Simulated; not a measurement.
## ZnCu2GeS4: unfolded bands

Wanted: the spectral function A(k,E) of ZnCu2GeS4 along the parent's path.

Method: DFT, LDA, plane-wave PAW, default files, scalar-relativistic, in the first sound run; inputs show where later runs differ.

### 1. Starting point

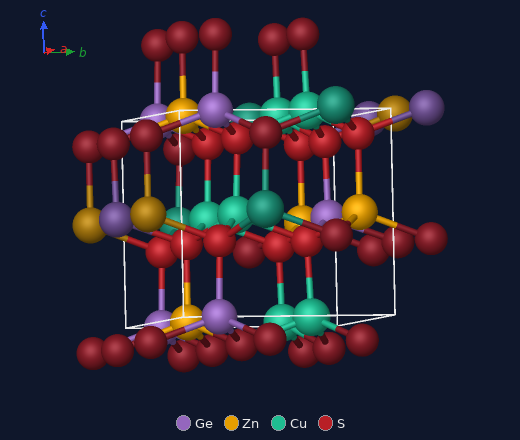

The cell as given, slightly off an axis (germanium purple, zinc orange, copper teal, sulfur red). Some periodic images of atoms are drawn too.

As a file:

```cif
data_structure
_symmetry_space_group_name_H-M 'Pmn2_1'
_symmetry_Int_Tables_number 31
_cell_length_a 7.4030
_cell_length_b 6.4698
_cell_length_c 6.1521
_cell_angle_alpha 90.000
_cell_angle_beta 90.000
_cell_angle_gamma 90.000
_cell_volume 294.66
loop_
_atom_site_label
_atom_site_type_symbol
_atom_site_symmetry_multiplicity
_atom_site_Wyckoff_symbol
_atom_site_fract_x
_atom_site_fract_y
_atom_site_fract_z
_atom_site_occupancy
Ge1 Ge 2 a 0.00000 0.16939 0.00032 1
Zn1 Zn 2 a 0.00000 0.84324 0.49939 1
Cu1 Cu 4 b 0.24636 0.67245 0.00604 1
S1 S 4 b 0.25495 0.66075 0.37586 1
S2 S 2 a 0.00000 0.84263 0.87894 1
S3 S 2 a 0.00000 0.17822 0.36656 1
```

### 2. Effective bands

The supercell folds the bands of 4 small cells together. Projecting each state on the small cell's wave vectors undoes that and gives the initial-state part of what angle-resolved photoemission maps, without matrix elements.

input.yaml

```yaml
crystal:
  lattice:
    - [7.4029556, 0.0, 0.0]
    - [0.0, 6.4698406, 0.0]
    - [0.0, 0.0, 6.1520829]
  atoms:
    - { symbol: Ge, position: [0.0, 0.16939163, 0.000319] }
    - { symbol: Ge, position: [0.5, 0.83060837, 0.500319] }
    - { symbol: Zn, position: [0.0, 0.84324272, 0.49938771] }
    - { symbol: Zn, position: [0.5, 0.15675728, 0.99938771] }
    - { symbol: Cu, position: [0.24636144, 0.67245439, 0.00603672] }
    - { symbol: Cu, position: [0.75363856, 0.67245439, 0.00603672] }
    - { symbol: Cu, position: [0.25363856, 0.32754561, 0.50603672] }
    - { symbol: Cu, position: [0.74636144, 0.32754561, 0.50603672] }
    - { symbol: S, position: [0.25495252, 0.66074831, 0.37585625] }
    - { symbol: S, position: [0.74504748, 0.66074831, 0.37585625] }
    - { symbol: S, position: [0.24504748, 0.33925169, 0.87585625] }
    - { symbol: S, position: [0.75495252, 0.33925169, 0.87585625] }
    - { symbol: S, position: [0.0, 0.84263022, 0.878945] }
    - { symbol: S, position: [0.5, 0.15736978, 0.378945] }
    - { symbol: S, position: [0.0, 0.17822431, 0.36656234] }
    - { symbol: S, position: [0.5, 0.82177569, 0.86656234] }
kpoints:
  mp_grid: { grid: [4, 4, 4] }
  band_path:
    path:
      - [0.0, 0.0, 0.0]
      - [0.5, 0.0, 0.0]
      - [0.5, 0.5, 0.0]
      - [0.0, 0.5, 0.0]
      - [0.0, 0.0, 0.0]
      - [0.0, 0.0, 0.5]
      - [0.5, 0.0, 0.5]
      - [0.5, 0.5, 0.5]
      - [0.0, 0.5, 0.5]
      - [0.0, 0.0, 0.5]
    npoints: 5
scf:
  occupations: { method: fermi_dirac, width: 0.02 }
  n_extra_bands: 16
hamiltonian:
  xc: lda
  pseudopotentials: { kind: paw }
output:
  forces: true
  stress: true
  dos:
    projected: true
    de: 0.05
    e_range: [-30, 12]
    nscf_kmesh: { grid: [6, 6, 6] }
  fatbands: true
  eigenstates:
    kpoints:
      - [0.0, 0.0, 0.0]
      - [0.08304783, -0.04190408, 0.0]
      - [0.16609567, -0.08380817, 0.0]
      - [0.2491435, -0.12571225, 0.0]
      - [0.33219133, -0.16761633, 0.0]
      - [0.41523917, -0.20952042, 0.0]
      # [... 48 more points ...]
      - [-0.280251, 0.07811017, -0.5]
      - [-0.335616, -0.005698, -0.5]
    e_range: [-12.0, 8.0]
    unfold: { supercell_matrix: [[2, 0, 0], [-1, -2, 0], [0, 0, -1]] }
```

Launch:

```
$ dft run input.yaml --threads 4 --pin off --max-ram 10240MiB --backend cpu --events-out ev --progress --plain --runs-dir out
```

Numbers of over 12 decimals in the logs are rounded to 6 here.

The program printed:

```text
scf.n_extra_bands = 16 over 88 filled bands (N_el = 176.0): the run solves 104 bands
Engine: dft, aarch64-unknown-linux-gnu
Pseudopotentials: kind: paw
Pseudopotential: Ge, paw, valence charge 14, recommended cutoff 420 eV (normal), Ge.paw
Pseudopotential: Zn, paw, valence charge 12, recommended cutoff 420 eV (normal), Zn.paw
Pseudopotential: Cu, paw, valence charge 19, recommended cutoff 420 eV (normal), Cu.paw
Pseudopotential: S, paw, valence charge 6, recommended cutoff 420 eV (normal), S.paw
Functional definition: SPW92
  exchange = slater_x
  correlation = pw_c
Crystal: 16 atoms, lattice volume = 294.660 Å³
Basis set: ecut = 420 eV, 5737 PW (Γ)
Bands: 104, of which v1, the nominal top of the filled ones, is band 88 counted from 1 (87 counted from 0)
Symmetry: 4 space group operations
Space group: Pmn21 (ITA 31), of the structure as read, at distance tolerance 6.7e-5 Å
k-points: 27 of 64 (time reversal used)
Non-local potential: Ge, projectors of the file, l = 0: 2, l = 1: 2, l = 2: 3, l = 3: 1
Non-local potential: Zn, projectors of the file, l = 0: 2, l = 1: 2, l = 2: 3, l = 3: 1
Non-local potential: Cu, projectors of the file, l = 0: 3, l = 1: 2, l = 2: 3, l = 3: 1
Non-local potential: S, projectors of the file, l = 0: 2, l = 1: 2, l = 2: 2
PAW form: soft (Blöchl's): semilocal exchange-correlation on the pseudo side does not see the compensation charge
PAW frozen core: Ge, regenerated for the run's functional, and the local potential with it (the file was generated under x = pbe(κ = 0.804, μ = 0.219515), c = pbe(β = 0.066725))
PAW frozen core: Zn, regenerated for the run's functional, and the local potential with it (the file was generated under x = pbe(κ = 0.804, μ = 0.219515), c = pbe(β = 0.066725))
PAW frozen core: Cu, regenerated for the run's functional, and the local potential with it (the file was generated under x = pbe(κ = 0.804, μ = 0.219515), c = pbe(β = 0.066725))
PAW frozen core: S, regenerated for the run's functional, and the local potential with it (the file was generated under x = pbe(κ = 0.804, μ = 0.219515), c = pbe(β = 0.066725))
PAW one-centre angular grid: Ge, 590 points (default); XC on 64 Gauss nodes
PAW one-centre angular grid: Zn, 590 points (default); XC on 64 Gauss nodes
PAW one-centre angular grid: Cu, 590 points (default); XC on 64 Gauss nodes
PAW one-centre angular grid: S, 110 points (default); XC on 64 Gauss nodes
Initial density: superposition of atomic densities (neutral atoms: chi_scale 0, normalization atom), corrected by the library's trained network
Initial wavefunctions: pseudopotential atomic-orbital guess
Functional: x = slater, c = lda
SCF iter   1: F=—  HF=-48110.757297 eV  |F-HF|=—  |Δ(HF+E_count)|=         —  Δρ=1.11e-2  dr2=2.15e-1  ethr=1.77e-3  ⟨swp⟩=6.0  Hψ=10499  notcnv=0  defer=29
preconditioner: auto → Resta (q_TF=auto, 2.504 Å⁻¹)  ε∞=5.8  [insulator: Δε(μ)=0.386 eV  Ē_g=11.790 eV  σ=0.020 eV  W_gap=1.00  n_scr=80 (ndim 8)  ℏωp=26.0 eV  f_vac=0.040  D(μ)=0.00/eV (n_scr^D=0)  ε∞_Penn≈5.8]
SCF iter   2: F=—  HF=-48110.749742 eV  |F-HF|=—  |Δ(HF+E_count)|=   7.56e-3  Δρ=9.16e-3  dr2=1.91e-1  ethr=1.22e-4  ⟨swp⟩=2.0  Hψ=5816  notcnv=0  defer=233
SCF iter   3: F=—  HF=-48110.708981 eV  |F-HF|=—  |Δ(HF+E_count)|=   4.08e-2  Δρ=3.90e-3  dr2=2.63e-2  ethr=1.08e-4  ⟨swp⟩=2.0  Hψ=3668  notcnv=0  defer=233
SCF iter   4: F=—  HF=-48110.702912 eV  |F-HF|=—  |Δ(HF+E_count)|=   6.07e-3  Δρ=1.06e-3  dr2=1.79e-3  ethr=1.49e-5  ⟨swp⟩=2.0  Hψ=3979  notcnv=0  defer=233
SCF iter   5: F=—  HF=-48110.702368 eV  |F-HF|=—  |Δ(HF+E_count)|=   5.44e-4  Δρ=2.90e-4  dr2=1.97e-4  ethr=1.02e-6  ⟨swp⟩=2.6  Hψ=4726  notcnv=0  defer=233
SCF iter   6: F=—  HF=-48110.702343 eV  |F-HF|=—  |Δ(HF+E_count)|=   2.57e-5  Δρ=8.19e-5  dr2=2.35e-5  ethr=1.12e-7  ⟨swp⟩=2.0  Hψ=3613  notcnv=0  defer=233
SCF iter   7: F=—  HF=-48110.702133 eV  |F-HF|=—  |Δ(HF+E_count)|=   2.09e-4  Δρ=4.57e-5  dr2=5.74e-6  ethr=1.33e-8  ⟨swp⟩=2.0  Hψ=3353  notcnv=0  defer=233
SCF iter   8: F=—  HF=-48110.702134 eV  |F-HF|=—  |Δ(HF+E_count)|=   7.13e-7  Δρ=9.28e-6  dr2=2.97e-7  ethr=3.26e-9  ⟨swp⟩=2.0  Hψ=3682  notcnv=0  defer=233
SCF iter   9: F=-48110.702134 eV  HF=-48110.702134 eV  |F-HF|=4.39e-8  |Δ(HF+E_count)|=   8.78e-8  Δρ=6.30e-6  dr2=9.17e-8  ethr=5.68e-11  ⟨swp⟩=9.9  Hψ=11990  notcnv=0
SCF 1 converged in 9 iterations: F = -48110.702134 eV  dr2 = 9.17e-8
  greatest PAW one-centre occupation: 1.000 electrons in one spin orbital (limit 2), on the Cu atom at site 7 (counted from 0), in its partial waves of l = 0
NSCF: frozen V_eff on 46 k-points
NSCF: frozen V_eff on 64 k-points
[...]
SCF converged after 9 iterations
Free energy (F): -48110.702134 eV
Harris-Foulkes:  -48110.702134 eV  (|F-HF|=4.39e-8)
Internal energy: -48110.702134 eV  (E = F + TS)
E sigma→0 (E₀):  -48110.702134 eV
Entropy (-TS):   -0.000000 eV (-0.000 meV/atom)
Fermi energy:    8.345128 eV
--- Per-component energies (eV) ---
  E_band       = -2295.588614
  E_kinetic    = 2550.092249
  E_local      = -32388.221478  (includes V_loc(G=0)·N_el)
  E_nonlocal   = 3917.055013
  E_hartree    = 14174.368490
  E_xc         = -1545.495496
  E_vxc        = -1398.645156  (∫ρ·V_xc dr)
  E_paw        = -18342.273563  (= ΣΔE_a)
  E_vpaw       = -3324.660065  (= ΣTr[D̂ρ^β])
  E_aug_tail   = 0.000586  (compensation charges beyond the density's cutoff)
  E_ewald      = -16486.183090
  E_core_change = 9.955156  (= ΣΔE_core)
  E_smearing   = -0.000000  (= −TS)
  E_closure    = 0.000000  (closes the sum)
  Σ components = -48110.702134   (vs F -48110.702134, Δ=0.00e0)
--- Forces (eV/Å), atoms counted from 1 ---
  atom   1  Ge     0.00000000    -0.03464176     0.00520697
  atom   2  Ge     0.00000000     0.03464176     0.00520697
  atom   3  Zn     0.00000000     0.02266154    -0.00550660
  atom   4  Zn     0.00000000    -0.02266154    -0.00550660
  atom   5  Cu     0.07107916    -0.03324807     0.00718750
  atom   6  Cu    -0.07107916    -0.03324807     0.00718750
  atom   7  Cu    -0.07107916     0.03324807     0.00718750
  atom   8  Cu     0.07107916     0.03324807     0.00718750
  atom   9  S     -0.10410710    -0.18467328    -0.12362620
  atom  10  S      0.10410710    -0.18467328    -0.12362620
  atom  11  S      0.10410710     0.18467328    -0.12362620
  atom  12  S     -0.10410710     0.18467328    -0.12362620
  atom  13  S      0.00000000    -0.25581142     0.02329871
  atom  14  S      0.00000000     0.25581142     0.02329871
  atom  15  S      0.00000000     0.08714928     0.20989040
  atom  16  S      0.00000000    -0.08714928     0.20989040
  max |Σ_I F_I| component: 2.42e-5 eV/Å
--- Stress (GPa, compression-positive) ---
       -3.557733       0.000000       0.000000
        0.000000      -3.662847       0.000000
        0.000000       0.000000      -3.791440
  P = ⅓ Tr σ = -3.6707 GPa (-36.707 kbar)
--- Band table (eV; the first three rows and the last of 27) ---
  k-point 0: bands = [... 84 lower, 7.7921, 7.8856, 7.9116, 8.1136, 8.5763, 9.1346, 10.5205, 10.8323, ... 12 higher]
  k-point 1: bands = [... 84 lower, 7.2811, 7.7249, 7.7557, 7.9783, 8.9871, 9.1799, 10.3580, 10.7840, ... 12 higher]
  k-point 2: bands = [... 84 lower, 7.5559, 7.5559, 7.7428, 7.7428, 9.0520, 9.0520, 10.4049, 10.4049, ... 12 higher]
  k-point 26: bands = [... 84 lower, 6.9366, 6.9366, 7.1211, 7.1211, 9.7367, 9.7367, 10.9349, 10.9349, ... 12 higher]
```

The job ended after 3.7 min (4 threads of Arm Neoverse V2, shared host; peak memory 1.7 GiB; 15 min of CPU time).

In the SCF lines HF is the Harris–Foulkes energy and dr2 the Hartree energy of the density residual, in eV; the loop may stop once dr2 is under the threshold and the program's other checks hold. Hψ counts applications of the Hamiltonian.

This step gave:

```yaml
free_energy: -48110.7021 eV
fermi_energy: 8.345 eV
symmetry_operations: 4
pressure: -3.671 GPa
gap_on_the_k_mesh: 0.4627 eV
zero_of_energy: valence-band maximum
share_of_occupied_states_in_no_projected_shell: 0.01 of the occupied states in the window
gap_on_the_path: 0.4627 eV
least_direct_gap_on_the_path: 0.4627 eV
valence_top_on_path: 0 eV
```

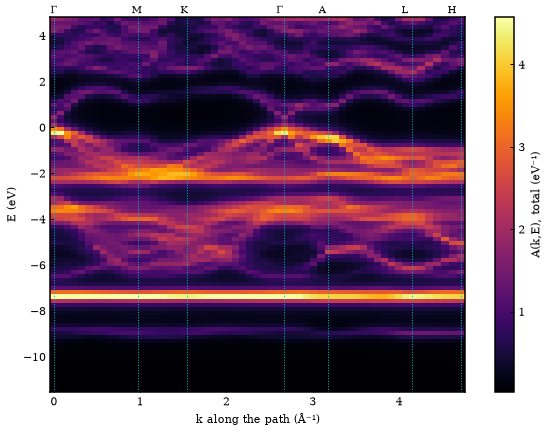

A(k,E), total over k along the path and E. Zero: valence-band maximum.

Electronic bands along the path, in eV, zero at the valence-band maximum; v1 is the highest filled band, c1 the lowest empty one:

```csv
point,v4,v3,v2,v1,c1,c2,c3,c4
Γ,-0.32,-0.23,-0.20,0.00,0.46,1.02,2.41,2.72
X,-0.62,-0.62,-0.57,-0.57,1.63,1.63,2.71,2.71
S,-0.88,-0.88,-0.76,-0.76,1.72,1.72,2.86,2.86
Y,-0.59,-0.57,-0.48,-0.20,1.19,1.22,2.23,2.26
Γ,-0.32,-0.23,-0.20,0.00,0.46,1.02,2.41,2.72
Z,-0.56,-0.56,-0.37,-0.37,0.94,0.94,2.29,2.29
U,-0.97,-0.97,-0.91,-0.91,1.56,1.56,2.99,2.99
R,-1.18,-1.18,-0.99,-0.99,1.62,1.62,2.82,2.82
T,-0.98,-0.98,-0.62,-0.62,1.09,1.09,2.14,2.14
Z,-0.56,-0.56,-0.37,-0.37,0.94,0.94,2.29,2.29
```

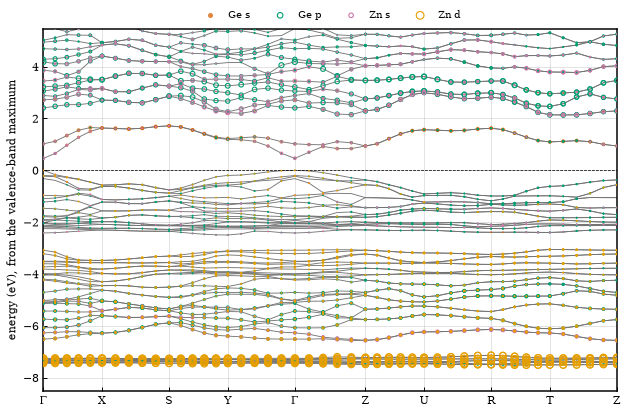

Electronic bands along the path; dots are coloured as in the legend, and their area grows with the weight.

Peaks of A(k,E) at the labelled points: for each region the eleven nearest the zero at most, each over 6 % of that point's highest, and the highest may be left out; weight and spread sum the levels within three half widths or 0.3 eV, so near peaks share levels. Peaks of the spectral function, the first 40 of 66 rows:

```
point  weight on  E (eV)  A (1/eV)  weight near the peak  rms spread of levels (eV)
    Γ      total   -3.21     2.115                 2.303                      0.201
    Γ      total   -2.21      2.68                 2.038                      0.221
    Γ      total   -1.81     1.874                 1.997                      0.277
    Γ      total   -1.49      1.31                 1.021                      0.207
    Γ      total   -0.97     1.834                 0.698                      0.047
    Γ      total   -0.23     4.495                 2.685                      0.114
    Γ      total    0.45     1.844                 0.647                          0
    Γ      total    1.01     1.318                 0.507                          0
    Γ      total    2.43     0.704                  0.44                      0.156
    Γ      total    2.89     1.048                     1                      0.206
    Γ      total    3.21     1.343                 0.841                      0.167
    M      total   -3.95     3.085                 1.893                      0.173
    M      total   -3.27     1.342                 0.775                      0.166
    M      total   -1.99     3.834                 3.081                      0.205
    M      total   -0.57     1.248                 0.555                      0.117
    M      total    1.21     1.012                  0.44                      0.016
    M      total    2.25     1.204                 0.924                      0.214
    M      total    2.67     1.222                 0.997                       0.25
    M      total    3.27      1.32                 0.993                      0.196
    M      total    3.55     1.233                 0.919                      0.165
    M      total    4.17     1.523                  1.03                      0.145
    M      total    4.43     1.484                 1.307                      0.195
    K      total   -4.39     2.707                 2.057                      0.261
    K      total   -3.83     1.919                 1.702                      0.256
    K      total   -3.55     1.635                 1.358                      0.187
    K      total   -2.05     3.855                 2.983                      0.172
    K      total   -1.53     2.743                 2.044                      0.198
    K      total   -0.85      1.45                 0.716                      0.154
    K      total    1.59     0.489                 0.263                      0.113
    K      total    2.55     1.709                 0.878                      0.149
    K      total    3.11     0.812                 0.514                      0.199
    K      total    3.43     0.542                  0.39                      0.172
    K      total    3.93     0.536                 0.321                      0.245
    A      total   -4.03     1.917                 2.323                      0.261
    A      total   -3.59     2.941                 2.313                      0.261
    A      total   -3.13      2.52                 1.183                      0.072
    A      total   -2.05     3.276                 2.009                      0.156
    A      total   -1.45     2.185                 1.037                      0.141
    A      total   -0.51     4.214                 2.644                      0.093
    A      total    0.93     1.805                 0.794                          0
```

Edge weights, by row:

```csv
state (among the solved points),E (eV),k1,k2,k3,weight
valence top,0,0,0,0,0.727
valence top,0,0,0.5,0,0.23
valence top,0,0.5,0.25,0,0.021
valence top,0,0.5,0.75,0,0.021
conduction bottom,0.463,0,0,0,0.647
conduction bottom,0.463,0,0.5,0,0.219
conduction bottom,0.463,0.5,0.75,0,0.067
conduction bottom,0.463,0.5,0.25,0,0.067
```

The DOS has structure finer than the step of the table below, so its rows give means over 2 eV, whole bins alone (the curve runs from -27.2 to 4.56 eV). Peaks (eV: height): total -25.7: 200, -7.4: 67.8, -3.5: 28.5, -2.1: 50.9; Cu 3d -3.9: 10.3, -3.5: 10.2, -2.1: 47.5, -1.5: 17.8; S 3p -4.6: 10.0, -4.3: 9.90, -3.9: 16.7, -3.5: 15.9; Zn 3d -7.2: 60.1; Ge 4p -13.2: 2.52, -5.7: 1.74, 3.1: 3.84, 3.5: 3.48.

* holds the states left over by the projection beside any projected weight of its own, shared among the starred shells. The DOS by E, zero at the valence-band maximum; means over each step; 7 of 12 lines; values in states/eV/cell:

```csv
E (eV),total,Cu 3d,S 3p,Zn 3d,Ge 4p,S 3s,Cu 4s
-26,10.00,0,0.00911,0,3.5e-4,0.00691,1.7e-4
-24,0,0,0,0,0,0,0
-22,0,0,0,0,0,0,0
-20,0,0,0,0,0,0,0
-18,0,0,0,0,0,0,0
-16,0.128,2.7e-4,0.00343,1.1e-4,5.9e-4,0.0716,0.0199
-14,7.87,0.114,0.107,0.0695,0.618,5.95,0.367
-12,0,0,0,0,0,0,0
-10,0.541,0.00779,0.205,0.0284,6.4e-4,0.0743,0.0161
-8,11.5,0.0598,1.21,9.13,0.0872,0.319,0.0776
-6,6.78,0.420,4.27,0.289,0.757,0.145,0.424
-4,15.2,4.14,9.43,0.391,0.474,0.153,0.270
-2,15.8,12.7,2.14,0.0440,0.213,0.232,0.0561
0,4.28,2.15,1.82,0.0205,0.0540,0.0595,0.0133
2,5.01,0.169,1.45,0.00844,0.987,0.393,0.220
```

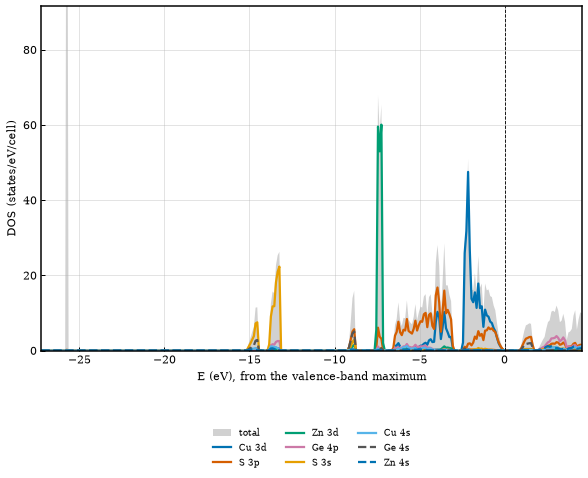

DOS, plotted against E. The peaks of deep states run off the scale.

This run's widths, added to any smearing of the DOS itself: Gaussian 0.45 eV, Lorentzian 0.05 eV plus 0.08 an eV of depth. Intensity against binding energy, zero at the valence-band maximum; values in % of the maximum within 13 eV:

```
binding energy (eV)  21.2 eV  60 eV  1486.7 eV  2150 eV  8047.8 eV
                0.0     7.91   4.86       5.56     5.82       4.17
                2.5     50.7   48.8       49.4     49.7       29.3
                5.0     49.4   15.5       24.8     29.3       37.7
                7.5     36.4   58.1       85.3     86.4       50.9
               10.0     2.27   2.06       4.83     6.33       14.1
               12.5        -   2.40       11.7     18.1       49.8
               15.0        -   2.27       12.6     20.1       61.4
               17.5        -  0.527       2.37     3.10       6.26
               20.0        -  0.577       2.68     2.97       3.06
               22.5        -   1.35       6.69     6.92       4.10
               25.0        -   8.78       44.7     45.5       22.0
```

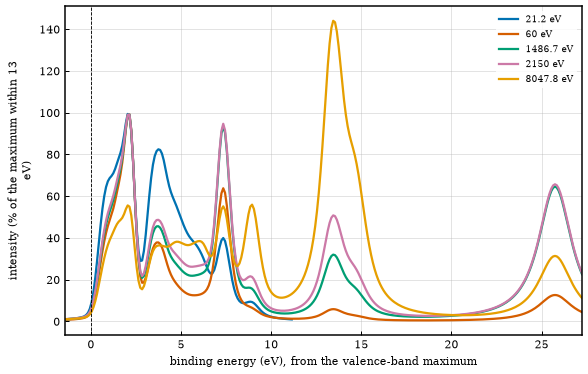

Intensity against binding energy.

Maxima picked by a test of local sharpness, so broad peaks and shoulders can be missing; peaks within 0.45 eV of a curve's cut are left out. Valence peaks, by row:

```csv
photon energy (eV),binding energy (eV),height (% of the maximum within 13 eV),main shell,its share (%)
21.2,8.817,9.458,S 3p,70.29
21.2,7.317,39.99,Zn 3d,73.26
21.2,3.767,82.54,S 3p,68.21
21.2,2.067,100,Cu 3d,86.84
60,25.77,12.66,Ge 3d,99.45
60,13.47,5.882,S 3s,76.49
60,7.367,63.84,Zn 3d,96.21
60,3.717,37.94,Cu 3d,70.58
60,2.117,100,Cu 3d,97.44
1487,25.77,64.6,Ge 3d,99.7
1487,13.47,32.05,S 3s,86.19
1487,7.367,93.6,Zn 3d,93.82
1487,3.717,45.7,Cu 3d,56.23
1487,2.117,100,Cu 3d,93.5
2150,25.77,65.71,Ge 3d,99.58
2150,13.47,50.89,S 3s,87.92
2150,8.867,21.65,Ge 4s,32.65
2150,7.367,94.74,Zn 3d,91.64
2150,3.717,48.75,Cu 3d,51.43
2150,2.117,100,Cu 3d,91.23
8048,25.77,31.39,Ge 3d,97.84
8048,13.47,144.4,S 3s,89.2
8048,8.917,56.08,Ge 4s,61.94
8048,7.317,55.16,Zn 3d,67.58
8048,6.017,38.53,Zn 4s,24
8048,4.767,38.21,S 3p,28.38
8048,3.817,36.45,S 3p,39.61
8048,2.067,55.81,Cu 3d,66.85
```

(Part 1 of 2 ends here.)

[Logs are printed without paths, hosts, clocks, repeated set-up lines and the standing remarks that a program may print on its own settings, such as how far it seeks lower states.]

[Hosts, paths, dates, database ids (printed as entryN), source tags and the programs' standing remarks are cut or masked in the printed files.]

[Maps of the electrostatic potential energy from the program leave out the sawtooth potential of an applied field or a dipole correction, so their vacuum need not be flat; work functions include it.]
